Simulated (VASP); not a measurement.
# The crystal structure of BaCd₂As₂

BaCd₂As₂ in the trigonal space group P3̄m1; a = 4.503 Å and c = 7.631 Å. Cell and atoms were relaxed with PBEsol in VASP.

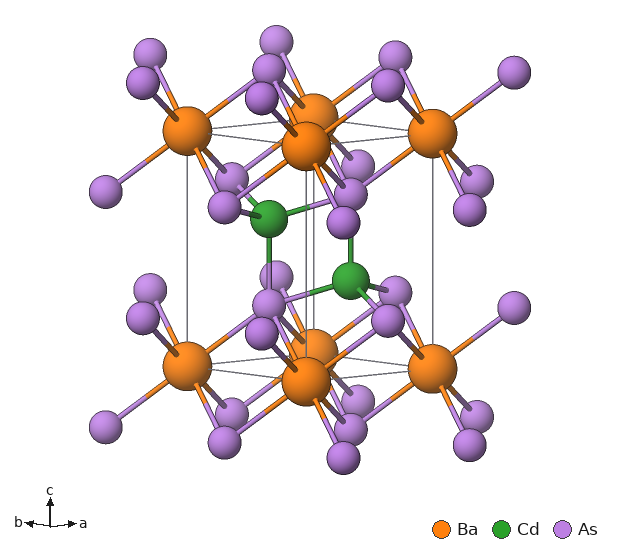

Thin lines mark the conventional cell. Atoms beyond the cell are drawn where they complete the neighbours of those inside.

## Read from the plot

1. How many As atoms surround each Ba, and how are they arranged?
2. By how many As atoms is Cd surrounded, and in which shape?

## Answers

1. Six As, at the corners of an octahedron, 3.28 Å away.
2. Four As, at the corners of a tetrahedron, 2.73–2.80 Å away.

The run (VASP, cell relaxation, PBEsol, BaCd2As2, 5 atoms, k-mesh 7×7×4, cutoff 400 eV) took 52 s on 4 MPI ranks of Intel Xeon 6975P-C (Granite Rapids), shared host.
